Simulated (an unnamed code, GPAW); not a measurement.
# Accuracy in the optics of SrSn2N2 (model structure)

How far do the settings move the optical read-outs of SrSn2N2 (model structure)? The cell was made here by substitution or stacking, whether or not such a phase is known. The cell is first relaxed with the unnamed code.

Calculated with GPAW 26.7.0; DFT, RPBE, plane-wave PAW (GPAW data sets), scalar-relativistic, RPA, optical limit.

## Step 1: Starting point

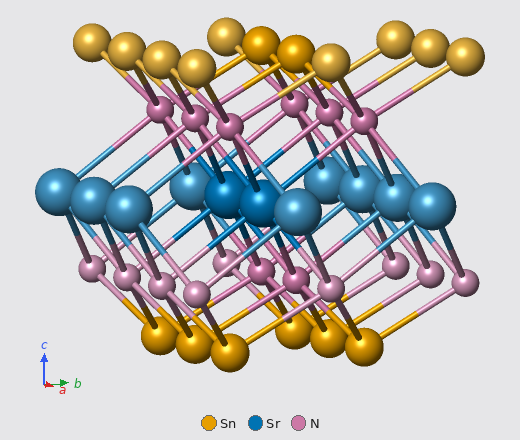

Start, viewed from the side, with the c axis up; tin orange, strontium blue, nitrogen pink. 2×1×1 cells are drawn. Some periodic images of atoms are drawn too.

The cell holds 5 atoms: 2 Sn, 1 Sr and 2 N. Its edges and angles: a = 3.511 Å, b = 3.511 Å, c = 35.182 Å, α = 90.0°, β = 90.0°, γ = 120.0°. All Pb replaced by Sn in a single layer of SrPb2N2. Vacuum lies along c. The height across the vacuum is the one that the program set for its solve, not the one typed.

Coordinates:

```cif
data_structure
_symmetry_space_group_name_H-M 'P 1'
_symmetry_Int_Tables_number 1
_cell_length_a 3.5107
_cell_length_b 3.5107
_cell_length_c 35.1821
_cell_angle_alpha 90.000
_cell_angle_beta 90.000
_cell_angle_gamma 120.000
_cell_volume 375.52
loop_
_atom_site_label
_atom_site_type_symbol
_atom_site_fract_x
_atom_site_fract_y
_atom_site_fract_z
_atom_site_occupancy
Sn1 Sn 0.00000 0.00000 0.22904 1
Sn2 Sn 0.33333 0.66667 0.39080 1
Sr3 Sr 0.66667 0.33333 0.30992 1
N4 N 0.00000 0.00000 0.35545 1
N5 N 0.33333 0.66667 0.26439 1
```

## Step 2: Relaxation

Spectra hang on bond lengths, so the cell is first brought to its minimum.

This step: DFT, RPBE, plane-wave PAW, default files, scalar-relativistic, relaxation (unnamed code).

input.yaml reads:

```yaml
crystal:
  lattice:
    - [3.51066548, 0.0, 0.0]
    - [-1.75533275, 3.04032549, 0.0]
    - [0.0, 0.0, 21.80736046]
  atoms:
    - { symbol: Sn, position: [0.0, 0.0, 0.36951588] }
    - { symbol: Sn, position: [0.33333333, 0.66666667, 0.63048412] }
    - { symbol: Sr, position: [0.66666667, 0.33333333, 0.5] }
    - { symbol: "N", position: [0.0, 0.0, 0.57345175] }
    - { symbol: "N", position: [0.33333333, 0.66666667, 0.42654825] }
  periodic: [true, true, false]
kpoints:
  mp_grid: { grid: [7, 7, 1] }
scf:
  occupations: { method: fermi_dirac, width: 0.05 }
hamiltonian:
  xc: rpbe
output:
  forces: true
  stress: true
  write_density: true
  write_potential: true
  elf: true
  volumetric_format: npy
relax:
  f_tol: 0.02
  max_steps: 50
  cell: {}
```

Started as:

```
dft run input.yaml --threads 1 --pin off --max-ram 4096MiB --backend cpu --events-out ev --progress --plain --runs-dir out
```

Numbers of over 12 decimals in the logs are rounded to 6 here.

The program printed:

```text
[...]
cell:  # Å, volume = 375.5309 Å³
    - [3.510726, 5.773601493665954e-9, 0]
    - [-1.755363, 3.040378, 0]
    - [0, 0, 35.182057]
  atoms:
    - { symbol: Sn, position: [2.2204460616580223e-17, 2.3684757708398862e-17, 0.226373] }
    - { symbol: Sn, position: [0.333333, 0.666667, 0.393470] }
    - { symbol: Sr, position: [0.666667, 0.333333, 0.309922] }
    - { symbol: N, position: [2.2204460616580223e-17, 2.3684757708398862e-17, 0.358252] }
    - { symbol: N, position: [0.333333, 0.666667, 0.261591] }
[key lines of the parts left out:]
SCF converged after 9 iterations
Free energy (F): -16388.395348 eV
Fermi energy:    -4.374259 eV
P = ½ c Tr σ = 0.0414 N/m
```

Run time: 42 s. Hardware: 1 thread of Arm Neoverse V1, shared host; peak memory 0.55 GiB.

With the open boundary the program solves in a cell lengthened to 35.2 Å along the normal; volumes below are of that cell.

The steps of the relaxation:

```
step  energy less that of the first step (eV)  largest force component (eV/Å)  volume (Å³)
   1                                   0.0000                          0.4153       375.52
   2                                  -0.0102                          0.4625       375.05
   3                                  -0.0619                          0.0455       377.13
   4                                  -0.0625                          0.0257       376.52
   5                                  -0.0630                          0.0088       375.53
  6*                                  -0.0630                          0.0088       375.53
```

Relaxation steps marked * repeat the geometry before them on a plane-wave basis chosen anew for their cell, so energy and pressure can jump there.

The run keeps the 12 symmetry operations that it works with, so distortions that break them were not tested.

```
cell as run  before  after  change
      a (Å)   3.511  3.511  +0.0 %
      b (Å)   3.511  3.511  +0.0 %
```

The atoms that moved most (Å, along periodic axes as changes of fractional coordinates times the final cell, across vacuum about the mean position):

```
atom     dx     dy      dz  length
  N4  0.000  0.000   0.099   0.099
  N5  0.000  0.000  -0.099   0.099
 Sn1  0.000  0.000  -0.094   0.094
 Sn2  0.000  0.000   0.094   0.094
```

Final coordinates:

```xyz
5
Lattice="3.5107 0.0000 0.0000 -1.7554 3.0404 0.0000 0.0000 0.0000 35.1821" Properties=species:S:1:pos:R:3
Sn    0.0000    0.0000    7.9643
Sn    0.0000    2.0269   13.8431
Sr    1.7554    1.0135   10.9037
N     0.0000    0.0000   12.6040
N     0.0000    2.0269    9.2033
```

The relaxation ends with a largest force component of 0.0088 eV/Å.

## Step 3: Ground state

First the ground state: is it a metal or has it a gap?

This step: DFT, RPBE, plane-wave PAW (GPAW data sets), scalar-relativistic, ground state (GPAW 26.7.0).

The cell differs from the one that the last finished run ended in (c 35.182 → 21.807 Å).

gs.py reads:

```python
from ase import Atoms
from ase.dft.bandgap import bandgap
from gpaw import GPAW, PW, FermiDirac

atoms = Atoms(['Sn', 'Sn', 'Sr', 'N', 'N'],
              cell=[[3.51072559, 0.00000001, 0.00000000],
                    [-1.75536280, 3.04037754, 0.00000000],
                    [0.00000000, 0.00000000, 21.80736046]],
              scaled_positions=[[0.00000000, 0.00000000, 0.36520971],
                                [0.33333333, 0.66666667, 0.63479029],
                                [0.66666667, 0.33333333, 0.50000000],
                                [0.00000000, 0.00000000, 0.57797228],
                                [0.33333333, 0.66666667, 0.42202772]],
              pbc=[True, True, False])
atoms.calc = GPAW(mode=PW(500), xc='RPBE', kpts={'size': (7, 7, 1), 'gamma': True},
                  occupations=FermiDirac(0.05), maxiter=150, txt='gs.txt')
print('energy (eV)', atoms.get_potential_energy())
print('Fermi level (eV)', atoms.calc.get_fermi_level())
print('valence electrons', atoms.calc.get_number_of_electrons())
print('gap (eV)', bandgap(atoms.calc, output=None)[0])
print('direct gap (eV)', bandgap(atoms.calc, direct=True, output=None)[0])
atoms.calc.write('gs.gpw')
```

Started as:

```
OMP_NUM_THREADS=1 python gs.py
```

The program printed:

```text
__  _  _
 | _ |_)|_||  |
 |__||  | ||/\| - 26.7.0

Versions:
  Python: 3.12.14
  ASE:    3.29.0
  Numpy:  2.5.5
  Scipy:  1.18.1
  Libxc:  7.0.0

Input parameters:
  mode=PW(ecut=500.0),
  kpts=MonkhorstPack(size=(7, 7, 1), gamma=True),
  maxiter=150,
  occupations=Occupations(name='fermi-dirac', width=0.05, fixmagmom=False),
  xc=XC(name='RPBE')

Diagonalizing LCAO Hamiltonian
Converting LCAO to pw mode

         Sn

[...]
|         17 |        -6.228 |     2.000 |
[...]
|         29 |         5.277 |     0.000 |
|         30 |         5.277 |     0.000 |

Gap: 1.728 eV
Transition (v -> c):
  (s=0, k=0, n=23, [0.00, 0.00, 0.00]) -> (s=0, k=0, n=24, [0.00, 0.00, 0.00])
No difference between direct/indirect transitions
vacuum-level: 4.884  # V

--- standard output ---
energy (eV) -24.562618
Fermi level (eV) 0.464650
valence electrons 48.0
gap (eV) 1.727593
direct gap (eV) 1.727593
[key lines of the parts left out:]
Converged in 12 steps
Free energy:     -24.562618
dipole moment: (-10.401527, -17.778431, -0.000015)  # |e|*Ang
```

This step gave:

| Quantity | Value |
| --- | --- |
| energy | -24.56 eV |
| Fermi energy | 0.4647 eV |
| gap on the k-mesh | 1.728 eV |
| direct gap on the mesh | 1.728 eV |
| electrons | 48 |

There is a gap, 1.73 eV on this mesh (points off the mesh can give less), so no carriers' term is needed.

## Step 4: Bands for the response

The response needs many more empty bands than the density does.

This step: DFT, RPBE, plane-wave PAW (GPAW data sets), scalar-relativistic, bands at fixed density (GPAW 26.7.0).

nscf.py reads:

```python
from ase.dft.bandgap import bandgap
from gpaw import GPAW, FermiDirac

calc = GPAW('gs.gpw').fixed_density(kpts={'size': (18, 18, 1), 'gamma': True}, nbands=59, convergence={'bands': 53},
                                    occupations=FermiDirac(0.001), txt='nscf.txt')
print('gap (eV)', bandgap(calc, output=None)[0])
print('direct gap (eV)', bandgap(calc, direct=True, output=None)[0])
calc.write('full.gpw', mode='all')
```

Started as:

```
OMP_NUM_THREADS=1 python nscf.py
```

The program printed:

```text
Diagonalizing LCAO Hamiltonian
Converting LCAO to pw mode
convergence criteria:
- Maximum integral of absolute [eigenst]ate change: 4e-08 eV^2 / valence electron
maximum number of iterations: 150

SCF iterations
|iter     |      energy | eigst |  dens |
|iter:   1||             | +3.11 |       |
|iter:   2||             | +1.78 |       |
|iter:   3||             | +0.94 |       |
[...]
|iter:  12||             | -6.73 |       |
|iter:  13||             | -7.28 |       |
|iter:  14||             | -7.76c|       |
SCF steps: 14
  __  _  _
 | _ |_)|_||  |
 |__||  | ||/\| - 26.7.0

Versions:
  Python: 3.12.14
  ASE:    3.29.0
  Numpy:  2.5.5
  Scipy:  1.18.1
  Libxc:  7.0.0

Input parameters:
  mode=PW(ecut=500.0),
  convergence={'bands': 53},
  gpts=array([ 20,  20, 120]),
  kpts=MonkhorstPack(size=(18, 18, 1), gamma=True),
  maxiter=150,
  nbands=59,
  occupations=Occupations(name='fermi-dirac', width=0.001, fixmagmom=False),
  parallel={},
  xc=XC(name='RPBE')

--- standard output ---
gap (eV) 1.727593
direct gap (eV) 1.727593
```

## Step 5: Dielectric function, RPA

Transitions between filled and empty bands, summed over the zone, give the optical response, so mesh, band count and broadening shape it.

The induced potential is part of this response.

This step: DFT, RPBE, plane-wave PAW (GPAW data sets), scalar-relativistic, RPA, optical limit (GPAW 26.7.0).

df.py reads:

```python
from gpaw.response.df import DielectricFunction

df = DielectricFunction('full.gpw', frequencies={'type': 'nonlinear', 'domega0': 0.03, 'omega2': 8},
                        ecut=30,
                        eta=0.2,
                        nbands=53,
                        truncation='2D',
                        txt='df.txt')
for direction in ['x', 'z']:
    df.get_polarizability(xc='RPA', direction=direction, filename=f'df_{direction}.csv')
```

Started as:

```
OMP_NUM_THREADS=1 python df.py
```

The program printed:

```text
Using integrator: PointIntegrator
NonLinearFrequencyDescriptor(from 0.000 to 49.845 eV, 465 points)
Nonperiodic BCs:  [False False  True]
Using integrator: PointIntegrator
NonLinearFrequencyDescriptor(from 0.000 to 49.845 eV, 465 points)
Nonperiodic BCs:  [False False  True]

Calculating chi0 body with:
    Ground state adapter containing:
    Number of spins: 1
    Number of kpoints: 324
    Number of irreducible kpoints: 91
    Number of completely occupied states: 24
    Number of partially occupied states: 24

    Linear response parametrization:
    q_c: [0.0, 0.0, 0.0]
[...]
Calculating chi0 optical extensions with:
    Ground state adapter containing:
    Number of spins: 1
    Number of kpoints: 324
    Number of irreducible kpoints: 91
    Number of completely occupied states: 24
    Number of partially occupied states: 24

    Linear response parametrization:
    Number of frequency points: 465
    Planewave cutoff: 30.0
    Number of bands: 53
    Number of planewaves: 97
    Broadening (eta): 0.2
Integrating chi0 head and wings.

Symmetries of q_c:
    Direct symmetries (Uq -> q): 2
    Indirect symmetries (TUq -> q): 2
In total 4 allowed symmetries.

91 groups of equivalent kpoints. 71.913580% reduction.

Integral kind: spectral function wings
```

This step gave:

```
static polarisability along x : 6.459 Å
strongest absorbance peak     : 4.176 eV
peak absorbance               : 20.47 %
```

Values under the direct gap are tails of Lorentzian lines. Table of absorbance of the free sheet, E ∥ x by photon energy; read off at these points:

```
photon energy (eV)  absorbance of the free sheet, E ∥ x (%)
              0.00                                        0
              0.50                                   0.0335
              1.00                                    0.164
              1.50                                    0.594
              2.00                                     2.55
              2.50                                     7.78
              3.00                                     14.7
              3.50                                     15.6
              4.00                                     19.3
              4.16                                     20.5
              4.50                                     18.3
              5.00                                     18.6
              5.50                                     14.4
              6.00                                     13.4
              6.50                                     15.4
              7.00                                     15.0
              7.50                                     11.5
              8.00                                     9.42
              8.50                                     10.5
              9.00                                     9.98
              9.50                                     7.98
             10.00                                     6.26
             10.50                                     5.56
```

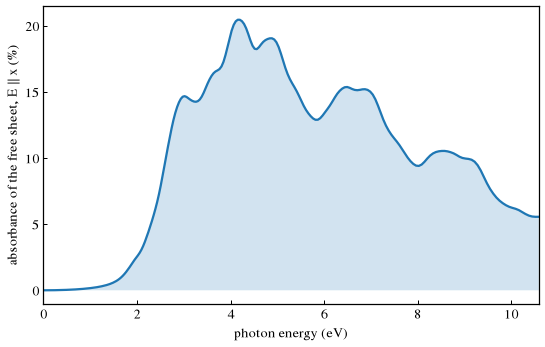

Absorbance of the free sheet, E ∥ x against photon energy.

The most distinct maxima of the absorbance of the free sheet, E ∥ x lie at 4.16 and 6.49 eV, the highest at 4.16 eV. 

## Step 6: Tetrahedron sum

Tetrahedron integration interpolates energies linearly between mesh points.

df.py, as its differences from that of step 5:

```diff
@@ -7,4 +7,5 @@
                         truncation='2D',
+                        integrationmode='tetrahedron integration',
                         txt='df.txt')
-for direction in ['x', 'z']:
+for direction in ['x']:
     df.get_polarizability(xc='RPA', direction=direction, filename=f'df_{direction}.csv')
```

Started as:

```
OMP_NUM_THREADS=1 python df.py
```

The program printed:

```text
Using integrator: TetrahedronIntegrator
NonLinearFrequencyDescriptor(from 0.000 to 49.845 eV, 465 points)
Nonperiodic BCs:  [False False  True]
Using integrator: TetrahedronIntegrator
NonLinearFrequencyDescriptor(from 0.000 to 49.845 eV, 465 points)
Nonperiodic BCs:  [False False  True]

Calculating chi0 body with:
    Ground state adapter containing:
    Number of spins: 1
    Number of kpoints: 324
    Number of irreducible kpoints: 91
    Number of completely occupied states: 24
    Number of partially occupied states: 24

    Linear response parametrization:
[...]
91 groups of equivalent kpoints. 71.913580% reduction.

Calculating chi0 optical extensions with:
    Ground state adapter containing:
    Number of spins: 1
    Number of kpoints: 324
    Number of irreducible kpoints: 91
    Number of completely occupied states: 24
    Number of partially occupied states: 24

    Linear response parametrization:
    Number of frequency points: 465
    Planewave cutoff: 30.0
    Number of bands: 53
    Number of planewaves: 97
    Broadening (eta): 0.2
Integrating chi0 head and wings.

Symmetries of q_c:
    Direct symmetries (Uq -> q): 2
    Indirect symmetries (TUq -> q): 2
In total 4 allowed symmetries.

91 groups of equivalent kpoints. 71.913580% reduction.
```

Read-outs, printed or worked out from the files:

```
static polarisability along x : 6.25 Å
strongest absorbance peak     : 4.193 eV
peak absorbance               : 21.42 %
```

The tetrahedron sum gives smoother curves; where it departs from the point sum, at least one of the two isn't converged on this mesh.

The runs together. Table of absorbance of the free sheet by photon energy; read off at these points:

```csv
photon energy (eV),base run (%),tetrahedron sum (%)
0.00,0,0
0.50,0.0335,0.0302
1.00,0.164,0.145
1.50,0.594,0.490
2.00,2.55,2.10
2.50,7.78,6.50
3.00,14.7,13.8
3.50,15.6,14.6
4.00,19.3,20.1
4.16,20.5,21.4
4.20,20.5,21.4
4.50,18.3,20.0
5.00,18.6,19.4
5.50,14.4,14.9
6.00,13.4,13.7
6.50,15.4,14.9
7.00,15.0,14.1
7.50,11.5,10.7
8.00,9.42,8.96
8.50,10.5,10.2
9.00,9.98,10.1
9.50,7.98,8.15
10.00,6.26,6.23
10.50,5.56,5.78
```

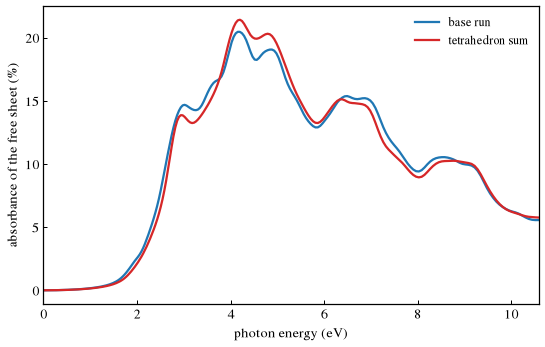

Absorbance of the free sheet, plotted against photon energy.

The static polarisability goes from 6.46 to 6.25 Å and the strongest peak goes from 4.18 to 4.19 eV.

## Step 7: Local-field cutoff, 130 eV

The size of the dielectric matrix is changed.

df.py reads:

```python
from gpaw.response.df import DielectricFunction

df = DielectricFunction('full.gpw', frequencies={'type': 'nonlinear', 'domega0': 0.03, 'omega2': 8},
                        ecut=130,
                        eta=0.2,
                        nbands=53,
                        truncation='2D',
                        txt='df.txt')
for direction in ['z']:
    df.get_polarizability(xc='RPA', direction=direction, filename=f'df_{direction}.csv')
```

Started as:

```
OMP_NUM_THREADS=1 python df.py
```

The program printed:

```text
Using integrator: PointIntegrator
NonLinearFrequencyDescriptor(from 0.000 to 49.845 eV, 465 points)
Nonperiodic BCs:  [False False  True]
Using integrator: PointIntegrator
NonLinearFrequencyDescriptor(from 0.000 to 49.845 eV, 465 points)
Nonperiodic BCs:  [False False  True]

Calculating chi0 body with:
    Ground state adapter containing:
    Number of spins: 1
    Number of kpoints: 324
    Number of irreducible kpoints: 91
    Number of completely occupied states: 24
    Number of partially occupied states: 24

    Linear response parametrization:
    q_c: [0.0, 0.0, 0.0]
[...]
Calculating chi0 optical extensions with:
    Ground state adapter containing:
    Number of spins: 1
    Number of kpoints: 324
    Number of irreducible kpoints: 91
    Number of completely occupied states: 24
    Number of partially occupied states: 24

    Linear response parametrization:
    Number of frequency points: 465
    Planewave cutoff: 130.0
    Number of bands: 53
    Number of planewaves: 815
    Broadening (eta): 0.2
Integrating chi0 head and wings.

Symmetries of q_c:
    Direct symmetries (Uq -> q): 2
    Indirect symmetries (TUq -> q): 2
In total 4 allowed symmetries.

91 groups of equivalent kpoints. 71.913580% reduction.

Integral kind: spectral function wings
```

The Im polarisability per area has structure finer than the step of the table below, so its rows give means over 1 eV, whole bins alone (the curve runs from 0 to 10.6 eV). Peaks (eV: height): base run 7.1: 0.254; local-field cutoff, 130 eV 7.2: 0.259.

The runs together. The Im polarisability per area by photon energy; means over each step:

```csv
photon energy (eV),base run (Å),"local-field cutoff, 130 eV (Å)"
1,0.00343,0.00334
2,0.0200,0.0191
3,0.0382,0.0365
4,0.0589,0.0587
5,0.111,0.112
6,0.169,0.171
7,0.230,0.233
8,0.189,0.197
9,0.171,0.173
10,0.277,0.280
```

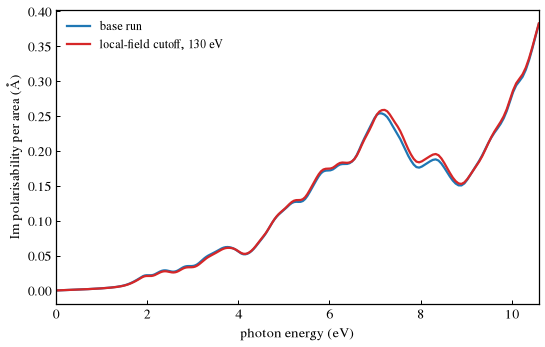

Im polarisability per area against photon energy.

(Continued in part 2 of 2.)

[Machine, clock and banner lines and Python warnings are left out of the logs.]

[Logs are printed without paths, hosts, clocks, repeated set-up lines and the standing remarks that a program may print on its own settings, such as how far it seeks lower states.]

[Hosts, paths, dates, database ids (printed as entryN), source tags and the programs' standing remarks are cut or masked in the printed files.]
